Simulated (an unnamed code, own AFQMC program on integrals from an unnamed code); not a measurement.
**MgSi (singlet): quantum Monte Carlo beside coupled cluster, cc-pVDZ**

How near does AFQMC come to the top of the ladder for MgSi (singlet)?

The runs use the unnamed code, Gaussian basis, and an in-house AFQMC program on its integrals; all values are calculated; cc-pVDZ, frozen cores.

Plan: Full CI; PBE (unrestricted); r2SCAN (unrestricted); PBE0 (unrestricted); B3LYP (unrestricted); wB97M-V (unrestricted); B2PLYP (unrestricted); CCSD(T) on RHF; Full CI; CCSDT(Q) on RHF; CCSDTQ on RHF; CCSD(T) on RHF; CCSD(T) on RHF; Phaseless AFQMC, CISD trial on RHF; Phaseless AFQMC, single-determinant trial on RHF; Free-projection AFQMC, CISD trial on RHF; Phaseless AFQMC, first-order trial on RHF; Phaseless AFQMC, single-determinant trial on RHF; UHF; CCSD(T) on UHF; Full CI in the symmetry of the determinant; CCSDT(Q) on UHF; CCSDTQ on UHF; Phaseless AFQMC, CISD trial on UHF; Phaseless AFQMC, single-determinant trial on UHF; Phaseless AFQMC, single-determinant trial on UHF.

2 further runs of the same task are left out: 2 that didn't finish.

## Step 1: The system

The geometry is a PBE0/def2-TZVP stationary point (not a proven minimum).

2 atoms, charge 0, spin multiplicity 1.

Atoms are counted from 1 here; the program's logs count them from 0.

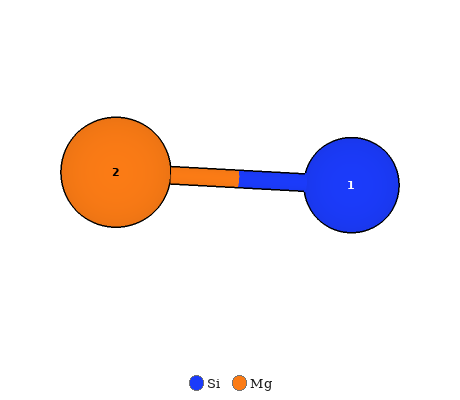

The structure; silicon blue, magnesium orange; atoms are numbered from 1 in the order of the file.

## Step 2: Full CI

The input, in.yaml:

```yaml
crystal:
  periodic: [false, false, false]
  atoms:
    - {symbol: Si, position_ang: [0.000000, 0.000000, 0.000000]}
    - {symbol: Mg, position_ang: [0.000000, 0.000000, 2.532400]}
basis:
  gaussian: {orbitals: cc-pVDZ}
correlation: {method: fci, electrons: outside_noble_gas}
```

Started as:

```sh
dft run in.yaml --threads 1 --pin off --events-out ev --progress --plain --max-ram 1843MiB
```

Log (excerpt; [...] marks lines left out):

```text
Functional definition: HF
  name "HF"
  cite "Fock, Z. Phys. 61, 126 (1930) doi:10.1007/BF01340294"
  parent pbe
[...]
655 factors; integrals over basis functions are off by at most 9.8e-8 eV
[...]
mean field -13290.29471339 eV, -488.4093222319 hartree, gradient 1.0e-6 eV, S^2 0.000000; 7 other end points of the search recorded, 0 dependent functions left out; unrestricted orbitals would lower it
unrestricted determinant -13291.76930557 eV, -488.4635124947 hartree, S^2 1.6933
10 core orbitals not correlated: weight in the atoms' cores, before any rotation towards them, 1.000 or more for the frozen orbitals, at most 0.000 for the correlated occupied ones
reference -13290.29471339 eV, -488.4093222319 hartree; 3, 3 occupied and 23, 23 virtual orbitals, 655 factors
state -13294.27720767 eV, -488.5556761972 hartree
Total energy: -13294.27720767 eV, -488.5556761972 hartree
```

It took 20 s on 1 thread of Intel Xeon Platinum 8259CL at 2.50GHz (Skylake/Cascade Lake), shared host; peak memory 0.26 GiB.

From the report: 1,690,944 determinants, symmetry A1.

## Step 3: PBE (unrestricted)

in.yaml: that of step 2 with these lines changed.

```diff
@@ -7,2 +7,4 @@
   gaussian: {orbitals: cc-pVDZ}
-correlation: {method: fci, electrons: outside_noble_gas}
+magnetization: {spin_polarized: true, initial_magnetization: 0}
+hamiltonian: {xc: {name: PBE}}
+output: {orbitals: {seedname: orbitals}}
```

Same command.

Log (excerpt; [...] marks lines left out):

```text
Functional definition: PBE
  name "PBE"
  cite "Perdew, Burke & Ernzerhof, Phys. Rev. Lett. 77, 3865 (1996) doi:10.1103/PhysRevLett.77.3865"
  parent pbe
[...]
349 factors; integrals over basis functions are off by at most 7.9e-4 eV
[...]
mean field -13311.73484098 eV, -489.1972323882 hartree, gradient 1.8e-5 eV, S^2 1.007755; 12 other end points of the search recorded, 0 dependent functions left out
reference -13311.73487108 eV, -489.1972334941 hartree; 13, 13 occupied and 23, 23 virtual orbitals, 349 factors
Total energy: -13311.73487108 eV, -489.1972334941 hartree
```

Run time: 7 s. Hardware: 1 thread of Intel Xeon Platinum 8259CL at 2.50GHz (Skylake/Cascade Lake), shared host.

From the report: ⟨S²⟩ of the determinant 1.008 (pure singlet: 0.00). The determinant is far from a pure spin state, so its energy mixes those of several spin states (harmless only where they are near-degenerate, as at dissociation).

## Step 4: r2SCAN (unrestricted)

in.yaml: that of step 3 with these lines changed.

```diff
@@ -8,3 +8,2 @@
 magnetization: {spin_polarized: true, initial_magnetization: 0}
-hamiltonian: {xc: {name: PBE}}
-output: {orbitals: {seedname: orbitals}}
+hamiltonian: {xc: {name: r2SCAN}}
```

Launched as before.

Log (excerpt; [...] marks lines left out):

```text
Functional definition: r2SCAN
  name "r2SCAN"
  cite "Furness, Kaplan, Ning, Perdew & Sun, J. Phys. Chem. Lett. 11, 8208 (2020) doi:10.1021/acs.jpclett.0c02405"
  cite "Furness, Kaplan, Ning, Perdew & Sun, J. Phys. Chem. Lett. 11, 9248 (2020) doi:10.1021/acs.jpclett.0c03077"
  parent r2scan
[...]
349 factors; integrals over basis functions are off by at most 7.9e-4 eV
[...]
mean field -13317.51516605 eV, -489.4096554162 hartree, gradient 8.2e-6 eV, S^2 1.015032; 12 other end points of the search recorded, 0 dependent functions left out
reference -13317.51518261 eV, -489.4096560250 hartree; 13, 13 occupied and 23, 23 virtual orbitals, 349 factors
Total energy: -13317.51518261 eV, -489.4096560250 hartree
```

Run time: 21 s. Hardware: 1 thread of Intel Xeon Platinum 8259CL at 2.50GHz (Skylake/Cascade Lake), shared host.

From the report: ⟨S²⟩ of the determinant 1.015 (pure singlet: 0.00). The determinant is far from a pure spin state, so its energy mixes those of several spin states (harmless only where they are near-degenerate, as at dissociation).

## Step 5: PBE0 (unrestricted)

in.yaml: that of step 4 with these lines changed.

```diff
@@ -8,2 +8,3 @@
 magnetization: {spin_polarized: true, initial_magnetization: 0}
-hamiltonian: {xc: {name: r2SCAN}}
+hamiltonian: {xc: {name: PBE0}}
+output: {orbitals: {seedname: orbitals}}
```

The command is unchanged.

Log (excerpt; [...] marks lines left out):

```text
Functional definition: PBE0
  name "PBE0"
  cite "Adamo & Barone, J. Chem. Phys. 110, 6158 (1999) doi:10.1063/1.478522"
  cite "Perdew, Burke & Ernzerhof, Phys. Rev. Lett. 77, 3865 (1996) doi:10.1103/PhysRevLett.77.3865"
  parent pbe
[...]
349 factors; integrals over basis functions are off by at most 7.9e-4 eV
[...]
mean field -13312.85411390 eV, -489.2383649094 hartree, gradient 8.0e-6 eV, S^2 1.010010; 9 other end points of the search recorded, 0 dependent functions left out
reference -13312.85413635 eV, -489.2383657343 hartree; 13, 13 occupied and 23, 23 virtual orbitals, 349 factors
Total energy: -13312.85413635 eV, -489.2383657343 hartree
```

Wall time 8 s (1 thread of Intel Xeon Platinum 8259CL at 2.50GHz (Skylake/Cascade Lake), shared host).

From the report: ⟨S²⟩ of the determinant 1.010 (pure singlet: 0.00). The determinant is far from a pure spin state, so its energy mixes those of several spin states (harmless only where they are near-degenerate, as at dissociation).

## Step 6: B3LYP (unrestricted)

in.yaml: that of step 5 with these lines changed.

```diff
@@ -8,3 +8,2 @@
 magnetization: {spin_polarized: true, initial_magnetization: 0}
-hamiltonian: {xc: {name: PBE0}}
-output: {orbitals: {seedname: orbitals}}
+hamiltonian: {xc: {name: B3LYP}}
```

Same command.

Log (excerpt; [...] marks lines left out):

```text
Functional definition: B3LYP
  name "B3LYP"
  cite "Stephens, Devlin, Chabalowski & Frisch, J. Phys. Chem. 98, 11623 (1994) doi:10.1021/j100096a001"
  cite "Becke, Phys. Rev. A 38, 3098 (1988) doi:10.1103/PhysRevA.38.3098"
  cite "Lee, Yang & Parr, Phys. Rev. B 37, 785 (1988) doi:10.1103/PhysRevB.37.785"
  cite "Vosko, Wilk & Nusair, Can. J. Phys. 58, 1200 (1980) doi:10.1139/p80-159"
[...]
349 factors; integrals over basis functions are off by at most 7.9e-4 eV
[...]
mean field -13320.09050097 eV, -489.5042972289 hartree, gradient 2.2e-5 eV, S^2 1.007138; 11 other end points of the search recorded, 0 dependent functions left out
reference -13320.09067820 eV, -489.5043037421 hartree; 13, 13 occupied and 23, 23 virtual orbitals, 349 factors
Total energy: -13320.09067820 eV, -489.5043037421 hartree
```

Wall time 9.5 s (1 thread of Intel Xeon Platinum 8259CL at 2.50GHz (Skylake/Cascade Lake), shared host).

From the report: ⟨S²⟩ of the determinant 1.007 (pure singlet: 0.00). The determinant is far from a pure spin state, so its energy mixes those of several spin states (harmless only where they are near-degenerate, as at dissociation).

## Step 7: wB97M-V (unrestricted)

in.yaml: that of step 6 with these lines changed.

```diff
@@ -8,2 +8,3 @@
 magnetization: {spin_polarized: true, initial_magnetization: 0}
-hamiltonian: {xc: {name: B3LYP}}
+hamiltonian: {xc: {name: wB97M-V}}
+output: {orbitals: {seedname: orbitals}}
```

Launched as before.

Log (excerpt; [...] marks lines left out):

```text
Functional definition: wB97M-V
  name "wB97M-V"
  cite "Mardirossian & Head-Gordon, J. Chem. Phys. 144, 214110 (2016) doi:10.1063/1.4952647"
  cite "Becke, J. Chem. Phys. 107, 8554 (1997) doi:10.1063/1.475007"
  cite "Vydrov & Van Voorhis, J. Chem. Phys. 133, 244103 (2010) doi:10.1063/1.3521275"
  # Of w^i u^j: cxij and so on, Table III.
[...]
  gx(w, u) = 1 - cx + cx01*u + cx10*w
[...]
349 factors; integrals over basis functions are off by at most 7.9e-4 eV
128 factors; integrals over basis functions are off by at most 6.7e-5 eV
[...]
mean field -13317.96777450 eV, -489.4262884700 hartree, gradient 1.7e-5 eV, S^2 1.001898; 6 other end points of the search recorded, 0 dependent functions left out
reference -13317.96780777 eV, -489.4262896927 hartree; 13, 13 occupied and 23, 23 virtual orbitals, 349 factors
Total energy: -13317.96780777 eV, -489.4262896927 hartree
```

Run time: 16 s. Hardware: 1 thread of Intel Xeon Platinum 8259CL at 2.50GHz (Skylake/Cascade Lake), shared host.

From the report: ⟨S²⟩ of the determinant 1.002 (pure singlet: 0.00). The determinant is far from a pure spin state, so its energy mixes those of several spin states (harmless only where they are near-degenerate, as at dissociation).

## Step 8: B2PLYP (unrestricted)

in.yaml: that of step 7 with these lines changed.

```diff
@@ -8,3 +8,3 @@
 magnetization: {spin_polarized: true, initial_magnetization: 0}
-hamiltonian: {xc: {name: wB97M-V}}
-output: {orbitals: {seedname: orbitals}}
+hamiltonian: {xc: {name: B2PLYP}}
+correlation: {electrons: outside_noble_gas}
```

Launched as before.

Log (excerpt; [...] marks lines left out):

```text
Functional definition: B2PLYP
  name "B2PLYP"
  cite "Grimme, J. Chem. Phys. 124, 034108 (2006) doi:10.1063/1.2148954"
  cite "Becke, Phys. Rev. A 38, 3098 (1988) doi:10.1103/PhysRevA.38.3098"
  cite "Lee, Yang & Parr, Phys. Rev. B 37, 785 (1988) doi:10.1103/PhysRevB.37.785"
[...]
349 factors; integrals over basis functions are off by at most 7.9e-4 eV
[...]
mean field -13311.59715163 eV, -489.1921723978 hartree, gradient 2.8e-6 eV, S^2 1.164866; 11 other end points of the search recorded, 0 dependent functions left out
10 core orbitals not correlated: weight in the atoms' cores, before any rotation towards them, 1.000 or more for the frozen orbitals, at most 0.000 for the correlated occupied ones
reference -13311.59726290 eV, -489.1921764870 hartree; 3, 3 occupied and 23, 23 virtual orbitals, 349 factors
second order -2.95575134 eV of doubles, -0.00000000 eV of singles
Total energy: -13312.39531576 eV, -489.2215043887 hartree
```

It took 11 s on 1 thread of Intel Xeon Platinum 8259CL at 2.50GHz (Skylake/Cascade Lake), shared host.

From the report: ⟨S²⟩ of the determinant 1.165 (pure singlet: 0.00). The determinant is far from a pure spin state, so its energy mixes those of several spin states (harmless only where they are near-degenerate, as at dissociation).

## Step 9: CCSD(T) on RHF

The input, in.yaml:

```yaml
crystal:
  periodic: [false, false, false]
  atoms:
    - {symbol: Si, position_ang: [0.000000, 0.000000, 0.000000]}
    - {symbol: Mg, position_ang: [0.000000, 0.000000, 2.532400]}
basis:
  gaussian: {orbitals: cc-pVDZ}
magnetization: {spin_polarized: false}
correlation: {method: ccsd_t, electrons: outside_noble_gas, hamiltonian_folder: ham}
```

The command is unchanged.

Log (excerpt; [...] marks lines left out):

```text
Functional definition: HF
  name "HF"
  cite "Fock, Z. Phys. 61, 126 (1930) doi:10.1007/BF01340294"
  parent pbe
[...]
349 factors; integrals over basis functions are off by at most 7.9e-4 eV
[...]
mean field -13290.29469997 eV, -488.4093217385 hartree, gradient 8.6e-7 eV, S^2 0.000000; 7 other end points of the search recorded, 0 dependent functions left out; unrestricted orbitals would lower it
[...]
reference -13290.29469997 eV, -488.4093217385 hartree; 3, 3 occupied and 23, 23 virtual orbitals, 349 factors
second order -2.74579442 eV of doubles, -0.00000000 eV of singles
cycle   1  -3.55476563 eV  change   -1.2e-3 eV  update   6.4e-3
[...]
cycle  10  -3.56402076 eV  change   -1.2e-6 eV  update   6.8e-6
perturbative correction -0.20878719 eV, -0.0076727877 hartree
Total energy: -13294.06750791 eV, -488.5479698732 hartree
```

Wall time 1.9 s (1 thread of Intel Xeon Platinum 8259CL at 2.50GHz (Skylake/Cascade Lake), shared host).

From the report: correlation -3.7728 eV; T1 0.036; largest double amplitude 0.20.

This run also writes the integrals to the folder ham.

## Step 10: Full CI

The input, in.yaml:

```yaml
hamiltonian:
  integrals:
    folder: ../ham
correlation: {method: fci}
```

Same command.

Log:

```text
Functional definition: HF
  name "HF"
  cite "Fock, Z. Phys. 61, 126 (1930) doi:10.1007/BF01340294"
  parent pbe
  exchange = exact_x
  correlation = 0
reference -13290.29469997 eV, -488.4093217385 hartree; 3, 3 occupied and 23, 23 virtual orbitals, 349 factors
state -13294.27717992 eV, -488.5556751775 hartree
Total energy: -13294.27717992 eV, -488.5556751775 hartree
```

It took 19 s on 1 thread of Intel Xeon Platinum 8259CL at 2.50GHz (Skylake/Cascade Lake), shared host; peak memory 0.25 GiB.

From the report: 1,690,944 determinants.

## Step 11: CCSDT(Q) on RHF

The input, in.yaml:

```yaml
crystal:
  periodic: [false, false, false]
  atoms:
    - {symbol: Si, position_ang: [0.000000, 0.000000, 0.000000]}
    - {symbol: Mg, position_ang: [0.000000, 0.000000, 2.532400]}
basis:
  gaussian: {orbitals: cc-pVDZ}
magnetization: {spin_polarized: false}
correlation: {method: ccsdt_q, electrons: outside_noble_gas}
```

Launched as before.

Log (excerpt; [...] marks lines left out):

```text
Functional definition: HF
  name "HF"
  cite "Fock, Z. Phys. 61, 126 (1930) doi:10.1007/BF01340294"
  parent pbe
[...]
655 factors; integrals over basis functions are off by at most 9.8e-8 eV
[...]
mean field -13290.29471339 eV, -488.4093222319 hartree, gradient 1.0e-6 eV, S^2 0.000000; 7 other end points of the search recorded, 0 dependent functions left out; unrestricted orbitals would lower it
[...]
reference -13290.29471339 eV, -488.4093222319 hartree; 3, 3 occupied and 23, 23 virtual orbitals, 655 factors
second order -2.74583176 eV of doubles, -0.00000000 eV of singles
cycle   1  -3.21474261 eV  change   -4.7e-1 eV  update   1.1e-1
[...]
cycle  27  -3.90592568 eV  change    2.1e-7 eV  update   3.0e-7
perturbative correction -0.07210848 eV, -0.0026499376 hartree
WARN: these amplitudes may be one of several solutions (largest doubles amplitude 0.66, level shift 0.00 eV)
Total energy: -13294.27274755 eV, -488.5555122906 hartree
```

It took 3.5 s on 1 thread of Intel Xeon Platinum 8259CL at 2.50GHz (Skylake/Cascade Lake), shared host.

From the report: correlation -3.9780 eV; T1 0.033; largest double amplitude 0.66. The report flags that the cluster equations may have other roots.

## Step 12: CCSDTQ on RHF

in.yaml: that of step 11 with these lines changed.

```diff
@@ -8,2 +8,2 @@
 magnetization: {spin_polarized: false}
-correlation: {method: ccsdt_q, electrons: outside_noble_gas}
+correlation: {method: ccsdtq, electrons: outside_noble_gas}
```

Same command.

Log (excerpt; [...] marks lines left out):

```text
Functional definition: HF
  name "HF"
  cite "Fock, Z. Phys. 61, 126 (1930) doi:10.1007/BF01340294"
  parent pbe
[...]
655 factors; integrals over basis functions are off by at most 9.8e-8 eV
[...]
mean field -13290.29471339 eV, -488.4093222319 hartree, gradient 1.0e-6 eV, S^2 0.000000; 7 other end points of the search recorded, 0 dependent functions left out; unrestricted orbitals would lower it
[...]
reference -13290.29471339 eV, -488.4093222319 hartree; 3, 3 occupied and 23, 23 virtual orbitals, 655 factors
second order -2.74583176 eV of doubles, -0.00000000 eV of singles
cycle   1  -3.21474261 eV  change   -4.7e-1 eV  update   1.1e-1
[...]
cycle  34  -3.97983983 eV  change   -4.7e-7 eV  update   3.2e-7
WARN: these amplitudes may be one of several solutions (largest doubles amplitude 0.86, level shift 0.00 eV)
Total energy: -13294.27455322 eV, -488.5555786480 hartree
```

It took 24 s on 1 thread of Intel Xeon Platinum 8259CL at 2.50GHz (Skylake/Cascade Lake), shared host.

From the report: correlation -3.9798 eV; T1 0.031; largest double amplitude 0.86. The report flags that the cluster equations may have other roots.

## Step 13: CCSD(T) on RHF

in.yaml: that of step 12 with these lines changed.

```diff
@@ -6,4 +6,4 @@
 basis:
-  gaussian: {orbitals: cc-pVDZ}
+  gaussian: {orbitals: def2-TZVPP}
 magnetization: {spin_polarized: false}
-correlation: {method: ccsdtq, electrons: outside_noble_gas}
+correlation: {method: ccsd_t, electrons: outside_noble_gas}
```

Launched as before.

Log (excerpt; [...] marks lines left out):

```text
Functional definition: HF
  name "HF"
  cite "Fock, Z. Phys. 61, 126 (1930) doi:10.1007/BF01340294"
  parent pbe
[...]
529 factors; integrals over basis functions are off by at most 8.2e-4 eV
[...]
mean field -13290.33194116 eV, -488.4106903271 hartree, gradient 1.3e-6 eV, S^2 0.000000; 7 other end points of the search recorded, 0 dependent functions left out; unrestricted orbitals would lower it
[...]
reference -13290.33194116 eV, -488.4106903271 hartree; 3, 3 occupied and 61, 61 virtual orbitals, 529 factors
second order -3.25241384 eV of doubles, -0.00000000 eV of singles
cycle   1  -3.99531028 eV  change   -7.5e-2 eV  update   3.2e-2
[...]
cycle  13  -4.03565651 eV  change   -2.2e-7 eV  update   4.0e-6
perturbative correction -0.27374451 eV, -0.0100599253 hartree
Total energy: -13294.64134219 eV, -488.5690578938 hartree
```

Wall time 6 s (1 thread of Intel Xeon Platinum 8259CL at 2.50GHz (Skylake/Cascade Lake), shared host).

From the report: correlation -4.3094 eV; T1 0.032; largest double amplitude 0.19.

## Step 14: CCSD(T) on RHF

in.yaml: that of step 13 with these lines changed.

```diff
@@ -6,3 +6,3 @@
 basis:
-  gaussian: {orbitals: def2-TZVPP}
+  gaussian: {orbitals: "def2-QZVPP.json"}
 magnetization: {spin_polarized: false}
```

Same command.

Log (excerpt; [...] marks lines left out):

```text
Functional definition: HF
  name "HF"
  cite "Fock, Z. Phys. 61, 126 (1930) doi:10.1007/BF01340294"
  parent pbe
[...]
826 factors; integrals over basis functions are off by at most 1.1e-3 eV
[...]
mean field -13290.78496069 eV, -488.4273384876 hartree, gradient 1.2e-6 eV, S^2 0.000000; 6 other end points of the search recorded, 0 dependent functions left out; unrestricted orbitals would lower it
[...]
reference -13290.78496069 eV, -488.4273384876 hartree; 3, 3 occupied and 120, 120 virtual orbitals, 826 factors
second order -3.50964962 eV of doubles, -0.00000000 eV of singles
cycle   1  -4.14902986 eV  change   -1.2e-1 eV  update   3.8e-2
[...]
cycle  13  -4.20064258 eV  change   -1.4e-6 eV  update   5.3e-6
perturbative correction -0.30334416 eV, -0.0111476924 hartree
Total energy: -13295.28894743 eV, -488.5928569476 hartree
```

It took 21 s on 1 thread of Intel Xeon Platinum 8259CL at 2.50GHz (Skylake/Cascade Lake), shared host; peak memory 0.53 GiB.

From the report: correlation -4.5040 eV; T1 0.032; largest double amplitude 0.17.

(Continued in part 2 of 3.)
